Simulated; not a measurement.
# Lattice vibrations of NaCl along high-symmetry lines

NaCl in the cubic space group Fm3̄m, with a = 5.578 Å. The phonons were computed with PBE+D3(BJ) by density-functional perturbation theory on 4 × 4 × 4 wavevectors, at the computed lattice constants. The density of states beside it is slightly smoothed.

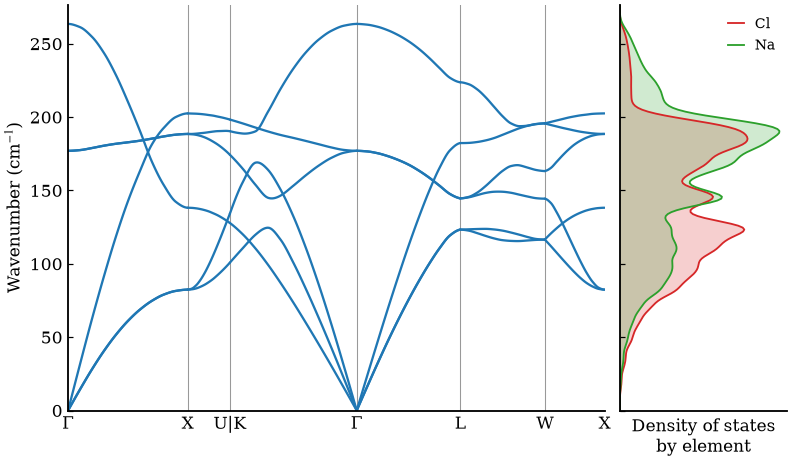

The primitive cell holds two atoms, which makes six branches: three acoustic ones and three optical ones. The highest frequency on these lines is 264 cm⁻¹, at Γ. The density of states peaks near 188 cm⁻¹; half of all modes lie below 155 cm⁻¹. The slopes of the acoustic branches next to Γ give speeds of sound towards X of 2.4 km/s for the two transverse waves and 5.3 km/s for the longitudinal one. Along Γ–X, for example, the two lowest branches coincide: they are the transverse acoustic pair, which reaches 82.4 cm⁻¹ at X. At 300 K the thermal energy kT corresponds to 209 cm⁻¹; the harmonic heat capacity then reaches 95 % of the classical 3R per mole of atoms. The zero-point energy comes to 28.0 meV per atom. Close to Γ the long-range electric field of the longitudinal optical vibrations matters: towards X the highest mode starts at 264 cm⁻¹, while without that field no zone-centre mode would lie above 177 cm⁻¹.

| point | frequencies (cm⁻¹) |
| --- | --- |
| Γ | 0.0 (3×), 177 (2×), 264 |
| X | 82.4 (2×), 138, 188 (2×), 202 |
| U, K | 101, 128, 134, 174, 190, 198 |
| L | 123 (2×), 145 (2×), 182, 224 |
| W | 116 (2×), 144, 163, 196 (2×) |

The run (DFPT phonons, PBE+D3(BJ), NaCl, 2 atoms, k-mesh 8×8×8, cutoff 420 eV, q-mesh 4×4×4) took 58 s on 4 threads of Intel Xeon Platinum 8175M at 2.50GHz (Skylake/Cascade Lake), shared host.
